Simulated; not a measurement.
# Electron bands of Tl

Tl (space group P6₃/mmc, No. 194), a = 3.509 Å and c = 11.266 Å. The bands below were computed with PBEsol (a plane-wave cutoff of 420 eV and 12 × 12 × 4 k-points). Dots are the computed points. Zero is the Fermi level.

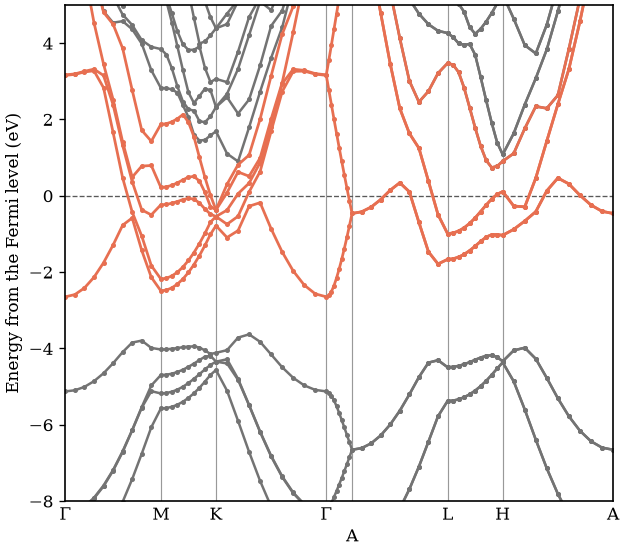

There is no gap: five bands pass through the Fermi level on the path. The lowest of them runs from −2.65 eV at Γ to 0.47 eV between H and A (about 50 % of the way from H). Another, higher up, runs from −2.18 eV at M to 3.28 eV between Γ and M (about 30 % of the way from Γ). No spin–orbit coupling is included, which for Tl changes the bands noticeably. The structure is taken as given: this run doesn't tell whether it is the form that the compound takes at room conditions.

Cost of the run (SCF, bands and DOS, PBEsol, Tl, 4 atoms, k-mesh 12×12×4, cutoff 420 eV, dense mesh 18×18×6): 20 s of wall time on 2 threads of Arm Neoverse V2, shared host.
